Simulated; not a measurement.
Two G0W0 runs on CsSn2Br5 (I4/mcm).

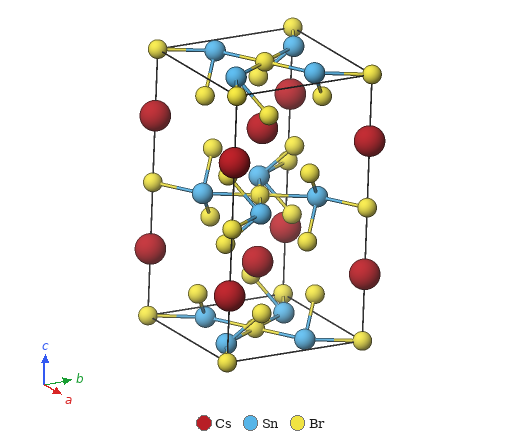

The structure (caesium red, tin blue, bromine yellow). Some periodic images of atoms are drawn too.

```
Cs Sn Br
1.0
    -4.24150    4.24150    7.64000
     4.24150   -4.24150    7.64000
     4.24150    4.24150   -7.64000
Cs Sn Br
2 4 10
Direct
  0.75000 0.75000 0.00000
  0.25000 0.25000 0.00000
  0.81910 0.31910 0.13820
  0.31910 0.18090 0.50000
  0.18090 0.68090 0.86180
  0.68090 0.81910 0.50000
  0.50000 0.50000 0.00000
  0.00000 0.00000 0.00000
  0.78860 0.28860 0.82040
  0.28860 0.46820 0.50000
  0.46820 0.96820 0.17960
  0.96820 0.78860 0.50000
  0.71140 0.53180 0.50000
  0.21140 0.71140 0.17960
  0.03180 0.21140 0.50000
  0.53180 0.03180 0.82040
```

The cell and positions come from the Crystallography Open Database and are kept as given unless a step says otherwise. Spin-orbit coupling is left out unless a run names it. PAW set soft_2, made with PBE.

The first (start LDA, 2×2×2 mesh, 175 empty bands, screening to 27 eV; 1 × NVIDIA H100 80GB HBM3 (shared by 6 runs) with 3 threads of AMD EPYC 7R13 (Zen 3), shared host) gave, on its mesh: starting gap 2.29 eV, G0W0 gap 3.48 eV, RPA ε∞ (mean) 4.71, 16 s.

Question: The second changes empty bands from 175 to 495 and screening cutoff (eV) from 27 to 54. What does it give?

It gave: starting gap 2.29 eV, G0W0 gap 3.49 eV, RPA ε∞ (mean) 4.66, 17 s. The G0W0 gap moves by +0.003 eV, +0.00 eV from the start and +0.003 eV from the correction.

Limits: not at the basis limit; no spin-orbit coupling.

[Paths, hosts, dates, memory and timing lines, banners, echoed tables and standing remarks are left out of the program output.]

[Logs are printed without paths, hosts, clocks, repeated set-up lines and the standing remarks that a program may print on its own settings, such as how far it seeks lower states.]

[Runs of the session that timed out or met a known fault of the program may be left out.]

[Cells called generated may have been cut or substituted from an entry of the Crystallography Open Database or the Materials Project.]

[Hosts, paths, dates, database ids (printed as entryN), source tags and the programs' standing remarks are cut or masked in the printed files.]
